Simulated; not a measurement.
# A wrong correction and its price: H_i in BaH₂

An H interstitial, placed in a void with 4 neighbours (H_i) in BaH₂ (Pnma), in a supercell of 96 atoms. The total energies were computed with PBEsol. The same total energies are turned into formation energies twice: with the image charges screened by the host's static dielectric constant, and with no image correction.

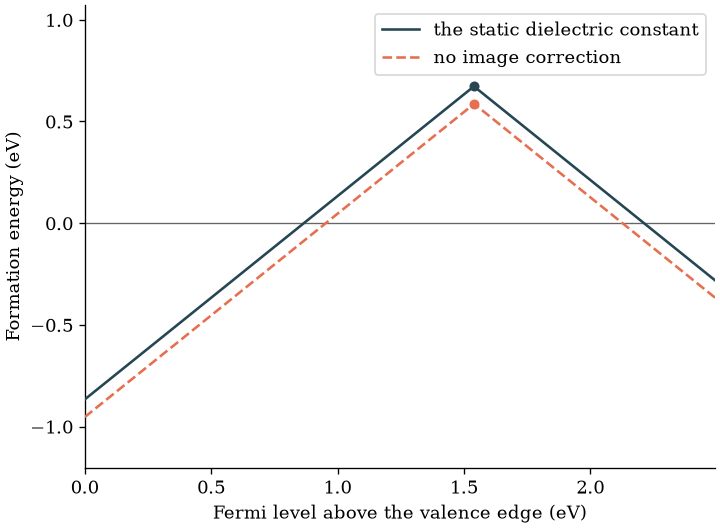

```
charge state  static dielectric constant (eV)  no image correction (eV)  difference (eV)
          +1                            −0.87                     −0.95            −0.09
           0                             1.12                      1.12             0.00
          −1                             2.21                      2.13            −0.09
```

A very large dielectric constant was given, which removes the image correction; the state +1 shifts down by 0.09 eV, while the neutral one stays. ε(+1/−1) moves from 1.54 to 1.54 eV above the valence edge. Energies are for the Fermi level at the valence edge, with pure elements as references.

Measured cost of this study's runs, whether or not they are used above, all on 4 threads of Intel Xeon 6975P-C (Granite Rapids), shared host:

| run | level | formula | atoms | charge | k-mesh | cutoff | runs | wall time |
| --- | --- | --- | --- | --- | --- | --- | --- | --- |
| SCF | PBEsol | BaH2 | 12 | 0 | 4×7×4 | 420 eV | 1 | 1.7 s |
| SCF | PBEsol | BaH2 | 96 | 0 | 1×1×1 | 420 eV | 1 | 4.3 s |
| relaxation of atoms | PBEsol | BaH2 | 96 | 0 | 1×1×1 | 420 eV | 2 | 12 to 39 s each |
| relaxation of atoms | PBEsol | Ba32H65 | 97 | -1 to +1 | 1×1×1 | 420 eV | 2 | 48 s to 3.5 min each |
| relaxation of atoms | PBEsol, spin-polarised | Ba32H65 | 97 | 0 | 1×1×1 | 420 eV | 1 | 2.7 min |
| relaxation of atoms | PBEsol | BaH2 | 24 | 0 | 2×1×2 | 420 eV | 1 | 3.9 s |
| SCF and bands | PBEsol | BaH2 | 12 | 0 | 4×7×4 | 420 eV | 2 | 21 to 22 s each |
| SCF, from a saved state | PBEsol | Ba32H65 | 97 | -1 to +1 | 2×2×2 | 420 eV | 2 | 59 to 61 s each |
| SCF, from a saved state | PBEsol, spin-polarised | Ba32H65 | 97 | 0 | 2×2×2 | 420 eV | 2 | 2.8 to 2.9 min each |
| SCF and fields at the nuclei, from a saved state | PBEsol, spin-polarised | Ba32H65 | 97 | 0 | 2×2×2 | 420 eV | 1 | 2.8 min |
| SCF | PBEsol | BaH2 | 24 | 0 | 4×2×4 | 420 eV | 1 | 6.1 s |
| place-levels (post-processing) | PBEsol | Ba32H65 | 97 | 0 | – | – | 1 | 0.28 s |
| place-levels (post-processing) (altered settings) | PBEsol | Ba32H65 | 97 | 0 | – | – | 1 | 0.38 s |

Each time is that of one step. Some steps read the files of earlier runs, which need not all be listed here.
